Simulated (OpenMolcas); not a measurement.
## C2H7AlO: energy and gradient calculation (part 1 of 2)

The run: energy and gradient calculation of C2H7AlO, SMILES C[CH2][AlH][OH]. Method and program: B3LYP/6-31G*, RKS (OpenMolcas 26.06).

The geometry comes from this level: PBE0-D4/def2-TZVP.

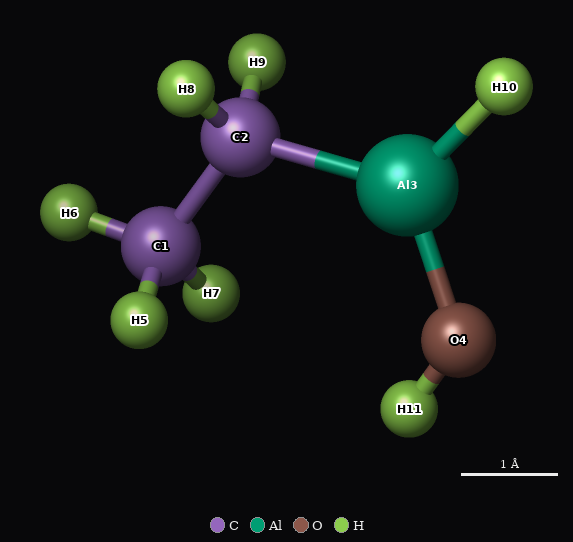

The structure (ball-and-stick view, seen at a tilt; atoms are numbered from 1 in the order of the input). Sticks mark near contacts.

## Input file
```
&GATEWAY
 BASLIB = $CurrDir
 COORD = geom.xyz
 BASIS = 6-31Gs
 GROUP = NoSym

&SEWARD
 GRIDINPUT
 Grid=UltraFine
 End of Grid

&SCF
 KSDFT = B3LYP
 THRESHOLDS = 1e-10 1e-07 1e-07 1e-05
 PRORBITALS = 1 2

&ALASKA
```

## File geom.xyz
```
11

C     -1.111600     0.829400     0.106400
C      0.175900     0.388000     0.802000
Al     1.254500    -0.947900    -0.137800
O      0.762600    -1.576800    -1.639300
H     -1.791000    -0.011900    -0.058700
H     -1.662600     1.575000     0.687600
H     -0.910600     1.273300    -0.872900
H     -0.049300    -0.010000     1.800700
H      0.818800     1.256800     0.997900
H      2.622300    -1.522700     0.412400
H     -0.043800    -1.310100    -2.077800
```

Command:
```bash
export MOLCAS_MEM=1860
pymolcas job.input > job.log
```

## What the program printed
```
--- Start Module: gateway ---

                                              &GATEWAY

                       available to each process: 1.9 GB of memory, 1 thread

 Basis Set     1 Label: C.6-31GS
 Basis set is read from library:.
 basistype.tbl is not found

 Basis Set     2 Label: AL.6-31GS
 Basis set is read from library:.
 basistype.tbl is not found

 Basis Set     3 Label: O.6-31GS
 Basis set is read from library:.
 basistype.tbl is not found

 Basis Set     4 Label: H.6-31GS
 Basis set is read from library:.
 basistype.tbl is not found

++    Symmetry information:
      ---------------------

                    Character Table for C1

                             E
                    a        1  x, y, xy, Rz, z, xz, Ry, yz, Rx, I
--

++    Basis set information:
      ----------------------

      Basis set label: C.6-31GS.........

      Electronic valence basis set:
      ------------------
      Associated Effective Charge   6.000000 au
      Associated Actual Charge      6.000000 au
      Nuclear Model: Point charge

      Shell  nPrim  nBasis  Cartesian Spherical Contaminant
         s      10       3        X
         p       4       2        X
         d       1       1                 X

      Basis set label: AL.6-31GS.........

      Electronic valence basis set:
      ------------------
      Associated Effective Charge  13.000000 au
      Associated Actual Charge     13.000000 au
      Nuclear Model: Point charge

      Shell  nPrim  nBasis  Cartesian Spherical Contaminant
         s      16       4        X
         p      10       3        X
         d       1       1                 X

      Basis set label: O.6-31GS.........

      Electronic valence basis set:
      ------------------
      Associated Effective Charge   8.000000 au
      Associated Actual Charge      8.000000 au
      Nuclear Model: Point charge

      Shell  nPrim  nBasis  Cartesian Spherical Contaminant
         s      10       3        X
         p       4       2        X
         d       1       1                 X

      Basis set label: H.6-31GS.........

      Electronic valence basis set:
      ------------------
      Associated Effective Charge   1.000000 au
      Associated Actual Charge      1.000000 au
      Nuclear Model: Point charge

      Shell  nPrim  nBasis  Cartesian Spherical Contaminant
         s       4       2        X
--

++    Molecular structure info:
      -------------------------

                    ************************************************
                    **** Cartesian Coordinates / bohr, angstrom ****
                    ************************************************

     Center  Label                x              y              z                     x              y              z
        1      C1              -2.100620       1.567339       0.201067             -1.111600       0.829400       0.106400
        2      C2               0.332403       0.733214       1.515560              0.175900       0.388000       0.802000
        3      AL3              2.370661      -1.791271      -0.260404              1.254500      -0.947900      -0.137800
        4      O4               1.441105      -2.979720      -3.097828              0.762600      -1.576800      -1.639300
        5      H5              -3.384499      -0.022488      -0.110927             -1.791000      -0.011900      -0.058700
        6      H6              -3.141859       2.976319       1.299376             -1.662600       1.575000       0.687600
        7      H7              -1.720785       2.406188      -1.649542             -0.910600       1.273300      -0.872900
        8      H8              -0.093163      -0.018897       3.402830             -0.049300      -0.010000       1.800700
        9      H9               1.547308       2.375008       1.885758              0.818800       1.256800       0.997900
       10      H10              4.955429      -2.877486       0.779323              2.622300      -1.522700       0.412400
       11      H11             -0.082770      -2.475730      -3.926473             -0.043800      -1.310100      -2.077800

                    ***************************************
                    *    InterNuclear Distances / bohr    *
                    ***************************************

               1 C1            2 C2            3 AL3           4 O4            5 H5            6 H6
    1 C1       0.000000
    2 C2       2.888469        0.000000
    3 AL3      5.611201        3.698861        0.000000
    4 O4       6.640954        6.024820        3.213636        0.000000
    5 H5       2.067181        4.126973        6.022692        6.399474        0.000000
    6 H6       2.067773        4.141105        7.453235        8.707087        3.322750        0.000000
    7 H7       2.067050        4.127020        6.023977        6.411169        3.321709        3.322742
    8 H8       4.098452        2.075708        4.757208        7.306094        4.814498        4.763442
    9 H9       4.098522        2.075699        4.758341        7.315772        5.835877        4.763791
   10 H10      8.359346        5.911985        2.990304        5.233854        8.859908       10.005176
   11 H11      6.120025        6.331304        4.464064        1.806337        5.610544        8.148150

               7 H7            8 H8            9 H9           10 H10          11 H11
    7 H7       0.000000
    8 H8       5.835808        0.000000
    9 H9       4.814535        3.274666        0.000000
   10 H10      8.853724        6.367307        6.358316        0.000000
   11 H11      5.630332        7.730124        7.743955        6.905749        0.000000

                    *******************************************
                    *    InterNuclear Distances / angstrom    *
                    *******************************************

               1 C1            2 C2            3 AL3           4 O4            5 H5            6 H6
    1 C1       0.000000
    2 C2       1.528512        0.000000
    3 AL3      2.969319        1.957353        0.000000
    4 O4       3.514241        3.188197        1.700583        0.000000
    5 H5       1.093905        2.183900        3.187071        3.386456        0.000000
    6 H6       1.094218        2.191378        3.944082        4.607592        1.758324        0.000000
    7 H7       1.093836        2.183925        3.187751        3.392645        1.757773        1.758319
    8 H8       2.168808        1.098417        2.517406        3.866218        2.547723        2.520705
    9 H9       2.168845        1.098413        2.518005        3.871340        3.088213        2.520889
   10 H10      4.423575        3.128488        1.582401        2.769636        4.688461        5.294511
   11 H11      3.238578        3.350382        2.362281        0.955872        2.968972        4.311815

               7 H7            8 H8            9 H9           10 H10          11 H11
    7 H7       0.000000
    8 H8       3.088176        0.000000
    9 H9       2.547742        1.732878        0.000000
   10 H10      4.685189        3.369434        3.364676        0.000000
   11 H11      2.979443        4.090605        4.097924        3.654365        0.000000

                    **************************************
                    *    Valence Bond Angles / degree    *
                    **************************************
                          Atom centers                 Phi
                      2 C2       1 C1       5 H5       111.70
                      2 C2       1 C1       6 H6       112.28
                      2 C2       1 C1       7 H7       111.71
                      5 H5       1 C1       6 H6       106.95
                      5 H5       1 C1       7 H7       106.92
                      6 H6       1 C1       7 H7       106.95
                      1 C1       2 C2       8 H8       110.23
                      1 C1       2 C2       9 H9       110.23
                      8 H8       2 C2       9 H9       104.15

           ***************************************************************
           *              Valence Dihedral Angles / degree               *
           ***************************************************************
                    Atom centers                       Phi1     Phi2     Theta
           5 H5       1 C1       2 C2       8 H8        111.70   110.23   -62.94
           5 H5       1 C1       2 C2       9 H9        111.70   110.23  -177.36
           6 H6       1 C1       2 C2       8 H8        112.28   110.23    57.20
           6 H6       1 C1       2 C2       9 H9        112.28   110.23   -57.22
           7 H7       1 C1       2 C2       8 H8        111.71   110.23   177.35
           7 H7       1 C1       2 C2       9 H9        111.71   110.23    62.93
--

            Nuclear Potential Energy            154.69780610 au

--- Stop Module: gateway /rc=_RC_ALL_IS_WELL_ ---

--- Start Module: seward ---

                                              &SEWARD

                       available to each process: 1.9 GB of memory, 1 thread

               SEWARD will generate:
                  Multipole Moment integrals up to order  2
                  Kinetic Energy integrals
                  Nuclear Attraction integrals (point charge)
                  One-Electron Hamiltonian integrals
                  Velocity integrals
                  Orbital angular momentum around (  0.8626  -0.8916  -0.4631 )
                  Velocity quadrupole around (  0.8626  -0.8916  -0.4631 )
                  Two-Electron Repulsion integrals

                   Integrals are discarded if absolute value <: 1.00E-14
                   Integral cutoff threshold is set to       <: 1.00E-16

            Nuclear Potential Energy            154.69780610 au

      Basis set specifications :
      Symmetry species         a
      Basis functions           74

--- Stop Module: seward /rc=_RC_ALL_IS_WELL_ ---
--- Module seward spent 2 seconds ---

--- Start Module: scf ---

                                                &SCF

                       available to each process: 1.9 GB of memory, 1 thread

 ###############################################################################
 ###     Minimized-density-differences option turned off!                    ###
 ###############################################################################
++    Input section:
      --------------

      Header of the integral files:

      Cartesian coordinates in angstrom:
      -----------------------------------------------------
      No.  Label        X            Y            Z
      -----------------------------------------------------
       1   C1        -1.11160000   0.82940000   0.10640000
       2   C2         0.17590000   0.38800000   0.80200000
       3   AL3        1.25450000  -0.94790000  -0.13780000
       4   O4         0.76260000  -1.57680000  -1.63930000
       5   H5        -1.79100000  -0.01190000  -0.05870000
       6   H6        -1.66260000   1.57500000   0.68760000
       7   H7        -0.91060000   1.27330000  -0.87290000
       8   H8        -0.04930000  -0.01000000   1.80070000
       9   H9         0.81880000   1.25680000   0.99790000
      10   H10        2.62230000  -1.52270000   0.41240000
      11   H11       -0.04380000  -1.31010000  -2.07780000
      -----------------------------------------------------
      Nuclear repulsion energy =  154.69780610
--

++    Orbital specifications:
      -----------------------

      Symmetry species               1
                                     a
      Frozen orbitals                0
      Occupied orbitals             20
      Secondary orbitals            54
      Deleted orbitals               0
      Total number of orbitals      74
      Number of basis functions     74
--

      Molecular charge                           0.000

      Numerical integration parameters
      --------------------------------
      Radial quadrature type:                         MHL
      Size of radial grid:                            99
      Lebedev angular grid:                           41
      Angular grid pruned with the crowding factor:  1.00E+10
                                 and fading factor:  1.00E+01
      Screening threshold for integral computation:   1.00E-11
      Radial quadrature accuracy:                     1.00E-25
      Maximum batch size:                             128
      AO values are stored on disk
      The same grid will be used for all iterations.

      DFT functional specifications
      -----------------------------
      Using Libxc version: 6.2.2
      Please cite the following reference:
      S. Lehtola, C. Steigemann, M. J.T. Oliveira, and M. A.L. Marques.,  SoftwareX 7, 1–5 (2018) doi:10.1016/j.softx.2017.11.002

      * B3LYP

++    Optimization specifications:
      ----------------------------

      SCF Algorithm: Conventional
      D(i)-D(i-1) density differences are used
      Number of density matrices in core                 5
      Maximum number of NDDO SCF iterations            400
      Maximum number of HF SCF iterations              400
      Threshold for SCF energy change             1.00E-10
      Threshold for density matrix                1.00E-07
      Threshold for Fock matrix                   1.00E-07
      Threshold for linear dependence             1.00E-09
      Threshold at which DIIS is turned on        1.50E-01
      Maximum depth in the DIIS procedure                5
      Maximum depth in the BFGS Hessian update          30
      Threshold at which QNR/C2DIIS is turned on  7.50E-02
      Threshold for Norm(delta) (QNR/C2DIIS)      1.00E-05
      All orbitals punched on: SCFORB
--

      Input vectors read from INPORB
      Orbital file label: *Guess orbitals

++ Convergence information
                                   B3LYP      iterations: Energy and convergence statistics

Iter     Tot. B3LYP      One-elec.       Two-elec.     Energy      Max Dij or  Max Fij      DNorm      TNorm      AccCon     Time
         Energy          Energy          Energy        Change      Delta Norm                                                in Sec.
   1  -397.766694841  -885.300462047   332.835961108   0.00E+00    5.31E-01*   1.06E-01*    7.43E+00   1.37E+02   None         3.
   2  -397.830188918  -888.995413238   336.467418223  -6.35E-02*   2.62E-01*   9.52E-02*    2.50E+00   1.38E+02   EDIIS        1.
   3  -398.033844279  -889.713792921   336.982142545  -2.04E-01*   1.43E-01*   7.22E-02*    1.05E+00   1.38E+02   EDIIS        1.
   4  -398.092497844  -887.176258833   334.385954892  -5.87E-02*   2.52E-02*   3.08E-02*    5.34E-01   1.37E+02   c2DIIS       2.
   5  -398.119972463  -889.016465121   336.198686560  -2.75E-02*   5.88E-02*   1.13E-02*    1.80E-01   1.37E+02   QNRc2DIIS    2.
   6  -398.118504317  -887.922780395   335.106469981   1.47E-03*   3.35E-02*   1.42E-02*    2.13E-01   1.37E+02   QNRc2DIIS    1.
   7  -398.122074830  -888.554486733   335.734605806  -3.57E-03*   2.39E-03*   1.44E-03*    1.21E-01   1.37E+02   QNRc2DIIS    1.
   8  -398.122091342  -888.536244502   335.716347063  -1.65E-05*   4.94E-04*   2.72E-04*    8.36E-03   1.37E+02   QNRc2DIIS    1.
   9  -398.122091872  -888.540854560   335.720956591  -5.30E-07*   1.73E-04*   4.50E-05*    2.41E-03   1.37E+02   QNRc2DIIS    2.
  10  -398.122091901  -888.541856153   335.721958155  -2.91E-08*   7.32E-05*   2.56E-05*    8.94E-04   1.37E+02   QNRc2DIIS    1.
  11  -398.122091913  -888.540757974   335.720859963  -1.17E-08*   1.50E-05*   4.15E-06*    3.44E-04   1.37E+02   QNRc2DIIS    1.
  12  -398.122091913  -888.540941337   335.721043327  -4.90E-10*   2.01E-06    5.51E-07*    9.25E-05   1.37E+02   QNRc2DIIS    1.
  13  -398.122091913  -888.540945141   335.721047131  -6.37E-12    3.86E-07    7.21E-08     1.07E-05   1.37E+02   QNRc2DIIS    1.

       Convergence after  13 Iterations
--
```

Cost: the OpenMolcas run behind this (11 atoms in its input) took 50 s of wall time on one thread of Intel Xeon Platinum 8259CL (Skylake/Cascade Lake). The host was shared with other jobs, which can slow a run.
